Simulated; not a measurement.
**C₃H₈Cl₃GeN: single points with varied inputs**

Aim: run C₃H₈Cl₃GeN under a spread of inputs, and see what each costs and gives.

The runs use an electronic-structure code, Gaussian basis; the settings change from run to run.

**1. The molecule**

The structure was relaxed beforehand with PBE0-D4 in a triple-zeta def2 set.

SMILES `CC(C)[NH][Ge]([Cl])([Cl])[Cl]`, 16 atoms, charge 0, spin multiplicity 1.

Atoms are counted from 1 here; the program's logs count them from 0.

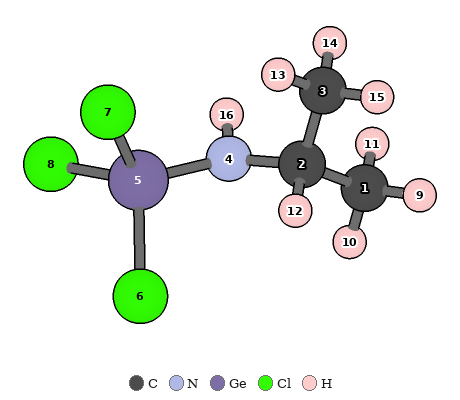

The structure; carbon dark grey, nitrogen light blue, germanium purple, chlorine green, hydrogen pink; atoms are numbered from 1 in the order of the file.

**2. LC-wPBE/cc-pVDZ**

in.yaml reads:

```yaml
crystal:
  periodic: [false, false, false]
  atoms:
    - {symbol: C, position_ang: [-0.169182, -1.912379, 0.463969]}
    - {symbol: C, position_ang: [-0.387418, -0.460215, 0.073492]}
    - {symbol: C, position_ang: [-1.224164, 0.280704, 1.105536]}
    - {symbol: N, position_ang: [0.910115, 0.172713, -0.158485]}
    - {symbol: Ge, position_ang: [1.147682, 1.473768, -1.367323]}
    - {symbol: Cl, position_ang: [0.599129, 0.735929, -3.286279]}
    - {symbol: Cl, position_ang: [-0.003819, 3.261699, -1.083084]}
    - {symbol: Cl, position_ang: [3.199713, 2.025309, -1.327165]}
    - {symbol: H, position_ang: [-1.124137, -2.424453, 0.601983]}
    - {symbol: H, position_ang: [0.403964, -2.436146, -0.301973]}
    - {symbol: H, position_ang: [0.382904, -1.975474, 1.406981]}
    - {symbol: H, position_ang: [-0.918022, -0.443635, -0.885456]}
    - {symbol: H, position_ang: [-1.393323, 1.317015, 0.807960]}
    - {symbol: H, position_ang: [-0.717163, 0.283294, 2.075655]}
    - {symbol: H, position_ang: [-2.195423, -0.201739, 1.238804]}
    - {symbol: H, position_ang: [1.466546, 0.281010, 0.679487]}
basis:
  gaussian: {orbitals: cc-pVDZ}
hamiltonian: {xc: {name: LC-wPBE}}
```

The run is started by

```console
$ dft run in.yaml --threads 5 --pin off --events-out ev --progress --plain --max-ram 66560MiB --backend cpu
```

Output:

```text
Functional definition: LC-wPBE
  name "LC-wPBE"
  cite "Vydrov & Scuseria, J. Chem. Phys. 125, 234109 (2006) doi:10.1063/1.2409292"
  cite "Heyd & Scuseria, J. Chem. Phys. 120, 7274 (2004) doi:10.1063/1.1668634"
  cite "Ernzerhof & Perdew, J. Chem. Phys. 109, 3313 (1998) doi:10.1063/1.476928"
  cite "Perdew, Burke & Ernzerhof, Phys. Rev. Lett. 77, 3865 (1996) doi:10.1103/PhysRevLett.77.3865"
  parent pbe
  parameter omega = 0.4/bohr
  exchange = pbe_x_sr(omega) + exact_x_lr(omega)
  correlation = pbe_c
2369 factors; their error is unknown
632 factors; integrals over basis functions are off by at most 1.5e-5 eV
mean field evaluation 1: about -98795.4885 eV, gradient 4.9e1 eV
mean field evaluation 2: about -98797.5638 eV, gradient 4.0e1 eV
mean field evaluation 4: about -98801.0404 eV, gradient 2.1e0 eV
mean field evaluation 8: about -98801.0749 eV, gradient 1.1e-1 eV
mean field evaluation 16: about -98800.9713 eV, gradient 2.1e-4 eV
mean field -98800.97126768 eV, -3630.8687243837 hartree, gradient 5.9e-5 eV, S^2 0.000000; 0 other end points of the search recorded, 0 dependent functions left out
reference -98800.97126769 eV, -3630.8687243840 hartree; 58, 58 occupied and 119, 119 virtual orbitals, 2369 factors
Total energy: -98800.97126769 eV, -3630.8687243840 hartree
```

Wall time 4.8 s (5 threads of AMD EPYC 7R13, shared host).

**3. PBE0/x2c-TZVPPall**

Options: charge +1, multiplicity 2, atoms shaken by 0.03 Å, relativity set to scalar, high accuracy.

in.yaml reads:

```yaml
crystal:
  periodic: [false, false, false]
  atoms:
    - {symbol: C, position_ang: [-0.110685, -1.957468, 0.399480]}
    - {symbol: C, position_ang: [-0.428589, -0.473457, 0.097171]}
    - {symbol: C, position_ang: [-1.212705, 0.245730, 1.071848]}
    - {symbol: N, position_ang: [0.900597, 0.130827, -0.163064]}
    - {symbol: Ge, position_ang: [1.162318, 1.508548, -1.356343]}
    - {symbol: Cl, position_ang: [0.590420, 0.782104, -3.282031]}
    - {symbol: Cl, position_ang: [0.026567, 3.287969, -1.061688]}
    - {symbol: Cl, position_ang: [3.181627, 1.980767, -1.364622]}
    - {symbol: H, position_ang: [-1.107055, -2.433472, 0.650487]}
    - {symbol: H, position_ang: [0.388035, -2.410722, -0.313982]}
    - {symbol: H, position_ang: [0.387874, -1.984431, 1.428354]}
    - {symbol: H, position_ang: [-0.922422, -0.496402, -0.907916]}
    - {symbol: H, position_ang: [-1.414311, 1.287300, 0.812700]}
    - {symbol: H, position_ang: [-0.637639, 0.229743, 2.060013]}
    - {symbol: H, position_ang: [-2.226636, -0.206592, 1.211342]}
    - {symbol: H, position_ang: [1.452854, 0.237601, 0.684686]}
basis:
  gaussian: {orbitals: x2c-TZVPPall}
total_charge: 1
magnetization: {spin_polarized: true, initial_magnetization: 1}
hamiltonian: {xc: {name: PBE0}, pseudopotentials: {relativity: scalar}}
accuracy: high
output: {forces: true}
```

The run is started by

```console
$ dft run in.yaml --threads 5 --pin off --events-out ev --progress --plain --max-ram 66560MiB --backend cuda --devices 0, --max-vram 37GiB
```

Output (excerpt; [...] marks lines left out):

```text
Functional definition: PBE0
  name "PBE0"
  cite "Adamo & Barone, J. Chem. Phys. 110, 6158 (1999) doi:10.1063/1.478522"
  cite "Perdew, Burke & Ernzerhof, Phys. Rev. Lett. 77, 3865 (1996) doi:10.1103/PhysRevLett.77.3865"
  parent pbe
[...]
7041 factors; integrals over basis functions are off by at most 2.6e-7 eV
[...]
mean field -99501.34298764 eV, -3656.6069103632 hartree, gradient 4.3e-8 eV, S^2 0.755935; 0 other end points of the search recorded, 0 dependent functions left out
[...]
reference -99501.34299110 eV, -3656.6069104902 hartree; 58, 57 occupied and 352, 353 virtual orbitals, 7041 factors
Total energy: -99501.34299110 eV, -3656.6069104902 hartree
Relativity: scalar
Atom 0 at    -0.110685    -1.957468     0.399480 Å, force    -3.384240     2.367151     6.366275 eV/Å
Atom 1 at    -0.428589    -0.473457     0.097171 Å, force     1.412175    -1.906168    -4.124859 eV/Å
[...]
Atom 6 at     0.026567     3.287969    -1.061688 Å, force     0.123929    -0.683535     0.449651 eV/Å
Atom 7 at     3.181627     1.980767    -1.364622 Å, force     0.386012    -0.065659     0.311964 eV/Å
Atom 8 at    -1.107055    -2.433472     0.650487 Å, force     0.962430     0.319443    -0.753543 eV/Å
Atom 9 at     0.388035    -2.410722    -0.313982 Å, force     2.438034    -2.336683    -3.445324 eV/Å
Atom 10 at     0.387874    -1.984431     1.428354 Å, force    -0.119668    -0.197616    -1.459071 eV/Å
Atom 11 at    -0.922422    -0.496402    -0.907916 Å, force     0.235994     0.304960     0.658181 eV/Å
Atom 12 at    -1.414311     1.287300     0.812700 Å, force     0.246072    -0.028301    -0.107700 eV/Å
Atom 13 at    -0.637639     0.229743     2.060013 Å, force    -1.092297     0.111279    -0.924184 eV/Å
Atom 14 at    -2.226636    -0.206592     1.211342 Å, force     0.956434    -0.038910    -0.074510 eV/Å
Atom 15 at     1.452854     0.237601     0.684686 Å, force     0.382513    -0.431330     0.277907 eV/Å
Dipole moment:    -0.458462    -0.925605     1.105010 e Å
```

Wall time 28 s (1 × H100 (card shared with other runs) with 5 threads of AMD EPYC 7R13, shared host); peak host memory 1.9 GiB.

Largest force 7.589 eV/Å, ⟨S²⟩ 0.756.

**4. wB97X/6-31G**

Options: unrestricted orbitals.

in.yaml reads:

```yaml
crystal:
  periodic: [false, false, false]
  atoms:
    - {symbol: C, position_ang: [-0.169182, -1.912379, 0.463969]}
    - {symbol: C, position_ang: [-0.387418, -0.460215, 0.073492]}
    - {symbol: C, position_ang: [-1.224164, 0.280704, 1.105536]}
    - {symbol: N, position_ang: [0.910115, 0.172713, -0.158485]}
    - {symbol: Ge, position_ang: [1.147682, 1.473768, -1.367323]}
    - {symbol: Cl, position_ang: [0.599129, 0.735929, -3.286279]}
    - {symbol: Cl, position_ang: [-0.003819, 3.261699, -1.083084]}
    - {symbol: Cl, position_ang: [3.199713, 2.025309, -1.327165]}
    - {symbol: H, position_ang: [-1.124137, -2.424453, 0.601983]}
    - {symbol: H, position_ang: [0.403964, -2.436146, -0.301973]}
    - {symbol: H, position_ang: [0.382904, -1.975474, 1.406981]}
    - {symbol: H, position_ang: [-0.918022, -0.443635, -0.885456]}
    - {symbol: H, position_ang: [-1.393323, 1.317015, 0.807960]}
    - {symbol: H, position_ang: [-0.717163, 0.283294, 2.075655]}
    - {symbol: H, position_ang: [-2.195423, -0.201739, 1.238804]}
    - {symbol: H, position_ang: [1.466546, 0.281010, 0.679487]}
basis:
  gaussian: {orbitals: 6-31G}
magnetization: {spin_polarized: true, initial_magnetization: 0}
hamiltonian: {xc: {name: wB97X}}
output: {forces: true}
```

The run is started by

```console
$ dft run in.yaml --threads 5 --pin off --events-out ev --progress --plain --max-ram 66560MiB --backend cpu
```

Output (excerpt; [...] marks lines left out):

```text
Functional definition: wB97X
  name "wB97X"
  cite "Chai & Head-Gordon, J. Chem. Phys. 128, 084106 (2008) doi:10.1063/1.2834918"
  cite "Becke, J. Chem. Phys. 107, 8554 (1997) doi:10.1063/1.475007"
[...]
  # The coefficients of nought are those of the uniform gas.
[...]
      + exact_x_lr(omega)
[...]
      + integral(e_c_pw_opposite_spin*poly(b97_u_opposite, 1, cos1, cos2, cos3, cos4))
1448 factors; integrals over basis functions are off by at most 1.7e-4 eV
437 factors; integrals over basis functions are off by at most 3.2e-6 eV
[...]
mean field -98807.79769269 eV, -3631.1195908757 hartree, gradient 3.3e-5 eV, S^2 0.000000; 0 other end points of the search recorded, 0 dependent functions left out
[...]
reference -98807.79765753 eV, -3631.1195895836 hartree; 58, 58 occupied and 62, 62 virtual orbitals, 1448 factors
Total energy: -98807.79765753 eV, -3631.1195895836 hartree
[...]
Atom 6 at    -0.003819     3.261699    -1.083084 Å, force    -0.721655     1.120804     0.200411 eV/Å
Atom 7 at     3.199713     2.025309    -1.327165 Å, force     1.320113     0.359243     0.039034 eV/Å
Atom 8 at    -1.124137    -2.424453     0.601983 Å, force    -0.076600    -0.036834     0.007606 eV/Å
Atom 9 at     0.403964    -2.436146    -0.301973 Å, force     0.043882    -0.022160    -0.057280 eV/Å
Atom 10 at     0.382904    -1.975474     1.406981 Å, force     0.052926    -0.002691     0.082082 eV/Å
Atom 11 at    -0.918022    -0.443635    -0.885456 Å, force    -0.075825    -0.019526    -0.093683 eV/Å
Atom 12 at    -1.393323     1.317015     0.807960 Å, force    -0.049849     0.128113    -0.020023 eV/Å
Atom 13 at    -0.717163     0.283294     2.075655 Å, force     0.039603     0.001879     0.090232 eV/Å
Atom 14 at    -2.195423    -0.201739     1.238804 Å, force    -0.057664    -0.028866    -0.006988 eV/Å
Atom 15 at     1.466546     0.281010     0.679487 Å, force     0.266483    -0.257147     0.082694 eV/Å
Dipole moment:    -0.277674    -0.470714     0.647923 e Å
```

Wall time 15 s (5 threads of AMD EPYC 7R13, shared host); peak memory 1 GiB.

Largest force 1.550 eV/Å, dipole 4.07 D, ⟨S²⟩ 0.000.

**5. HSE06/aug-cc-pVTZ**

Set apart from the defaults: density fitting with def2-universal-jkfit, D3(BJ) dispersion, high accuracy, the search for lower states set to full.

Changes to in.yaml since step 4:

```diff
@@ -20,5 +20,5 @@
 basis:
-  gaussian: {orbitals: 6-31G}
-magnetization: {spin_polarized: true, initial_magnetization: 0}
-hamiltonian: {xc: {name: wB97X}}
-output: {forces: true}
+  gaussian: {orbitals: aug-cc-pVTZ, fitting: {mean_field: def2-universal-jkfit}}
+hamiltonian: {xc: {name: HSE06}, dispersion: d3bj}
+accuracy: high
+scf: {lower_state_search: full}
```

The run is started by

```console
$ dft run in.yaml --threads 5 --pin off --events-out ev --progress --plain --max-ram 66560MiB --backend cuda --devices 0, --max-vram 37GiB
```

Output (excerpt; [...] marks lines left out):

```text
Functional definition: HSE06
  name "HSE06"
  cite "Heyd, Scuseria & Ernzerhof, J. Chem. Phys. 118, 8207 (2003) doi:10.1063/1.1564060"
  cite "Krukau, Vydrov, Izmaylov & Scuseria, J. Chem. Phys. 125, 224106 (2006) doi:10.1063/1.2404663"
  cite "Heyd & Scuseria, J. Chem. Phys. 120, 7274 (2004) doi:10.1063/1.1668634"
  cite "Ernzerhof & Perdew, J. Chem. Phys. 109, 3313 (1998) doi:10.1063/1.476928"
  cite "Perdew, Burke & Ernzerhof, Phys. Rev. Lett. 77, 3865 (1996) doi:10.1103/PhysRevLett.77.3865"
  parent pbe
[...]
  # The whole range is PBE's own exchange, as in plane waves. The composition of these papers is wPBEh.
[...]
1096 factors; integrals over basis functions are off by at most 9.3e-1 eV
1096 factors; integrals over basis functions are off by at most 1.3e-7 eV
[...]
mean field -98800.76493678 eV, -3630.8611418630 hartree, gradient 2.1e-8 eV, S^2 0.000000; 0 other end points of the search recorded, 0 dependent functions left out
reference -98800.76494496 eV, -3630.8611421636 hartree; 58, 58 occupied and 519, 519 virtual orbitals, 1096 factors
Total energy: -98801.16287644 eV, -3630.8757658757 hartree
```

Wall time 9.5 s (1 × H100 (card shared with other runs) with 5 threads of AMD EPYC 7R13, shared host); peak host memory 1.1 GiB.

**6. wPBEh/def2-mTZVPP**

Options: unrestricted orbitals, coordinates scaled by 1.25.

in.yaml reads:

```yaml
crystal:
  periodic: [false, false, false]
  atoms:
    - {symbol: C, position_ang: [-0.211478, -2.390473, 0.579961]}
    - {symbol: C, position_ang: [-0.484273, -0.575268, 0.091864]}
    - {symbol: C, position_ang: [-1.530204, 0.350880, 1.381920]}
    - {symbol: N, position_ang: [1.137644, 0.215891, -0.198107]}
    - {symbol: Ge, position_ang: [1.434603, 1.842210, -1.709154]}
    - {symbol: Cl, position_ang: [0.748911, 0.919912, -4.107849]}
    - {symbol: Cl, position_ang: [-0.004774, 4.077124, -1.353855]}
    - {symbol: Cl, position_ang: [3.999642, 2.531636, -1.658957]}
    - {symbol: H, position_ang: [-1.405172, -3.030567, 0.752478]}
    - {symbol: H, position_ang: [0.504955, -3.045183, -0.377467]}
    - {symbol: H, position_ang: [0.478630, -2.469342, 1.758726]}
    - {symbol: H, position_ang: [-1.147528, -0.554543, -1.106820]}
    - {symbol: H, position_ang: [-1.741653, 1.646269, 1.009950]}
    - {symbol: H, position_ang: [-0.896454, 0.354117, 2.594568]}
    - {symbol: H, position_ang: [-2.744279, -0.252174, 1.548505]}
    - {symbol: H, position_ang: [1.833182, 0.351262, 0.849359]}
basis:
  gaussian: {orbitals: def2-mTZVPP}
magnetization: {spin_polarized: true, initial_magnetization: 0}
hamiltonian: {xc: {name: wPBEh}}
output: {forces: true}
```

The run is started by

```console
$ dft run in.yaml --threads 5 --pin off --events-out ev --progress --plain --max-ram 66560MiB --backend cpu
```

Output (excerpt; [...] marks lines left out):

```text
Functional definition: wPBEh
  name "wPBEh"
  cite "Heyd, Scuseria & Ernzerhof, J. Chem. Phys. 118, 8207 (2003) doi:10.1063/1.1564060"
  cite "Krukau, Vydrov, Izmaylov & Scuseria, J. Chem. Phys. 125, 224106 (2006) doi:10.1063/1.2404663"
  cite "Heyd & Scuseria, J. Chem. Phys. 120, 7274 (2004) doi:10.1063/1.1668634"
  cite "Ernzerhof & Perdew, J. Chem. Phys. 109, 3313 (1998) doi:10.1063/1.476928"
  cite "Perdew, Burke & Ernzerhof, Phys. Rev. Lett. 77, 3865 (1996) doi:10.1103/PhysRevLett.77.3865"
  parent pbe
[...]
2202 factors; integrals over basis functions are off by at most 7.0e-4 eV
145 factors; integrals over basis functions are off by at most 3.1e-7 eV
[...]
mean field -98786.28518049 eV, -3630.3290206341 hartree, gradient 2.2e-5 eV, S^2 0.644240; 4 other end points of the search recorded, 0 dependent functions left out
[...]
Atom 6 at    -0.004774     4.077124    -1.353855 Å, force     1.073135    -1.788123    -0.211676 eV/Å
Atom 7 at     3.999642     2.531636    -1.658957 Å, force    -2.377962    -0.780789    -0.006454 eV/Å
Atom 8 at    -1.405172    -3.030567     0.752478 Å, force     3.937161     2.453682    -0.681322 eV/Å
Atom 9 at     0.504955    -3.045183    -0.377467 Å, force    -2.471526     2.394931     3.191260 eV/Å
Atom 10 at     0.478630    -2.469342     1.758726 Å, force    -2.360786     0.408261    -4.016831 eV/Å
Atom 11 at    -1.147528    -0.554543    -1.106820 Å, force     2.509964     0.074045     3.979554 eV/Å
Atom 12 at    -1.741653     1.646269     1.009950 Å, force     0.840481    -4.463755     1.087079 eV/Å
Atom 13 at    -0.896454     0.354117     2.594568 Å, force    -2.049896    -0.094965    -4.194760 eV/Å
Atom 14 at    -2.744279    -0.252174     1.548505 Å, force     4.204384     1.870753    -0.756333 eV/Å
Atom 15 at     1.833182     0.351262     0.849359 Å, force    -3.115790    -0.315258    -3.839537 eV/Å
Dipole moment:    -0.612972    -1.279338     1.280786 e Å
```

Wall time 53 s (5 threads of AMD EPYC 7R13, shared host); peak memory 1.5 GiB.

Largest force 4.955 eV/Å, dipole 9.18 D, ⟨S²⟩ 0.644. The spin excess of 0.64 shows a contaminated determinant.

**7. BLYP/aug-cc-pVTZ**

Set apart from the defaults: finite nuclei, D3(BJ) dispersion.

in.yaml reads:

```yaml
crystal:
  periodic: [false, false, false]
  atoms:
    - {symbol: C, position_ang: [-0.169182, -1.912379, 0.463969]}
    - {symbol: C, position_ang: [-0.387418, -0.460215, 0.073492]}
    - {symbol: C, position_ang: [-1.224164, 0.280704, 1.105536]}
    - {symbol: N, position_ang: [0.910115, 0.172713, -0.158485]}
    - {symbol: Ge, position_ang: [1.147682, 1.473768, -1.367323]}
    - {symbol: Cl, position_ang: [0.599129, 0.735929, -3.286279]}
    - {symbol: Cl, position_ang: [-0.003819, 3.261699, -1.083084]}
    - {symbol: Cl, position_ang: [3.199713, 2.025309, -1.327165]}
    - {symbol: H, position_ang: [-1.124137, -2.424453, 0.601983]}
    - {symbol: H, position_ang: [0.403964, -2.436146, -0.301973]}
    - {symbol: H, position_ang: [0.382904, -1.975474, 1.406981]}
    - {symbol: H, position_ang: [-0.918022, -0.443635, -0.885456]}
    - {symbol: H, position_ang: [-1.393323, 1.317015, 0.807960]}
    - {symbol: H, position_ang: [-0.717163, 0.283294, 2.075655]}
    - {symbol: H, position_ang: [-2.195423, -0.201739, 1.238804]}
    - {symbol: H, position_ang: [1.466546, 0.281010, 0.679487]}
basis:
  gaussian: {orbitals: aug-cc-pVTZ, nuclear_model: gaussian}
hamiltonian: {xc: {name: BLYP}, dispersion: d3bj}
output: {forces: true}
```

The run is started by

```console
$ dft run in.yaml --threads 5 --pin off --events-out ev --progress --plain --max-ram 66560MiB --backend cuda --devices 0, --max-vram 37GiB
```

Output (excerpt; [...] marks lines left out):

```text
Functional definition: BLYP
  name "BLYP"
  cite "Becke, Phys. Rev. A 38, 3098 (1988) doi:10.1103/PhysRevA.38.3098"
  cite "Lee, Yang & Parr, Phys. Rev. B 37, 785 (1988) doi:10.1103/PhysRevB.37.785"
[...]
2775 factors; their error is unknown
[...]
mean field -98824.91579123 eV, -3631.7486693939 hartree, gradient 4.5e-5 eV, S^2 0.000000; 0 other end points of the search recorded, 0 dependent functions left out
[...]
reference -98824.91631682 eV, -3631.7486887089 hartree; 58, 58 occupied and 519, 519 virtual orbitals, 2775 factors
Total energy: -98826.03696404 eV, -3631.7898717348 hartree
Atom 0 at    -0.169182    -1.912379     0.463969 Å, force     0.044865    -0.333782     0.054449 eV/Å
Atom 1 at    -0.387418    -0.460215     0.073492 Å, force    -0.318969    -0.077905    -0.190106 eV/Å
Atom 2 at    -1.224164     0.280704     1.105536 Å, force    -0.216657     0.192876     0.199928 eV/Å
[...]
Atom 6 at    -0.003819     3.261699    -1.083084 Å, force    -0.454466     0.683124     0.114671 eV/Å
Atom 7 at     3.199713     2.025309    -1.327165 Å, force     0.787287     0.196404     0.016400 eV/Å
Atom 8 at    -1.124137    -2.424453     0.601983 Å, force    -0.119227    -0.080434     0.020891 eV/Å
Atom 9 at     0.403964    -2.436146    -0.301973 Å, force     0.071140    -0.083258    -0.090161 eV/Å
Atom 10 at     0.382904    -1.975474     1.406981 Å, force     0.074079    -0.020871     0.121411 eV/Å
Atom 11 at    -0.918022    -0.443635    -0.885456 Å, force    -0.050679     0.006063    -0.100440 eV/Å
Atom 12 at    -1.393323     1.317015     0.807960 Å, force    -0.026393     0.117144    -0.021901 eV/Å
Atom 13 at    -0.717163     0.283294     2.075655 Å, force     0.060694     0.008910     0.127478 eV/Å
Atom 14 at    -2.195423    -0.201739     1.238804 Å, force    -0.135885    -0.052825     0.027966 eV/Å
Atom 15 at     1.466546     0.281010     0.679487 Å, force     0.191008     0.041777     0.249114 eV/Å
Dipole moment:    -0.195449    -0.360156     0.438719 e Å
```

It took 9.6 s on 1 × H100 (card shared with other runs) with 5 threads of AMD EPYC 7R13, shared host; peak host memory 1.2 GiB.

Largest force 0.828 eV/Å, dipole 2.88 D.

**8. BHLYP/6-31G***

Set apart from the defaults: D3(BJ) dispersion.

Changes to in.yaml since step 7:

```diff
@@ -20,4 +20,4 @@
 basis:
-  gaussian: {orbitals: aug-cc-pVTZ, nuclear_model: gaussian}
-hamiltonian: {xc: {name: BLYP}, dispersion: d3bj}
+  gaussian: {orbitals: "6-31G*"}
+hamiltonian: {xc: {name: BHLYP}, dispersion: d3bj}
 output: {forces: true}
```

The run is started by

```console
$ dft run in.yaml --threads 5 --pin off --events-out ev --progress --plain --max-ram 66560MiB --backend cpu
```

Output (excerpt; [...] marks lines left out):

```text
Functional definition: BHLYP
  name "BHLYP"
  cite "Becke, J. Chem. Phys. 98, 1372 (1993) doi:10.1063/1.464304"
  cite "Becke, Phys. Rev. A 38, 3098 (1988) doi:10.1103/PhysRevA.38.3098"
  cite "Lee, Yang & Parr, Phys. Rev. B 37, 785 (1988) doi:10.1103/PhysRevB.37.785"
[...]
1630 factors; integrals over basis functions are off by at most 5.6e-4 eV
[...]
mean field -98809.30517527 eV, -3631.1749898387 hartree, gradient 5.8e-5 eV, S^2 0.000000; 0 other end points of the search recorded, 0 dependent functions left out
[...]
reference -98809.30537515 eV, -3631.1749971840 hartree; 58, 58 occupied and 110, 110 virtual orbitals, 1630 factors
Total energy: -98810.05766932 eV, -3631.2026434849 hartree
Atom 0 at    -0.169182    -1.912379     0.463969 Å, force     0.057593    -0.203845     0.059799 eV/Å
[...]
Atom 6 at    -0.003819     3.261699    -1.083084 Å, force    -0.049137     0.083618     0.027611 eV/Å
Atom 7 at     3.199713     2.025309    -1.327165 Å, force     0.123389     0.038240    -0.012159 eV/Å
Atom 8 at    -1.124137    -2.424453     0.601983 Å, force     0.162085     0.090170    -0.023709 eV/Å
Atom 9 at     0.403964    -2.436146    -0.301973 Å, force    -0.099770     0.098905     0.135172 eV/Å
Atom 10 at     0.382904    -1.975474     1.406981 Å, force    -0.091502     0.002419    -0.161190 eV/Å
Atom 11 at    -0.918022    -0.443635    -0.885456 Å, force     0.133566    -0.003742     0.221355 eV/Å
Atom 12 at    -1.393323     1.317015     0.807960 Å, force     0.027561    -0.182113     0.056438 eV/Å
Atom 13 at    -0.717163     0.283294     2.075655 Å, force    -0.090289     0.008575    -0.163585 eV/Å
Atom 14 at    -2.195423    -0.201739     1.238804 Å, force     0.173008     0.081705    -0.026680 eV/Å
Atom 15 at     1.466546     0.281010     0.679487 Å, force    -0.097529    -0.013584    -0.172566 eV/Å
Dipole moment:    -0.205326    -0.383042     0.513689 e Å
```

It took 8.5 s on 5 threads of AMD EPYC 7R13, shared host.

Largest force 0.338 eV/Å, dipole 3.23 D.

[end of part 1 of 2]
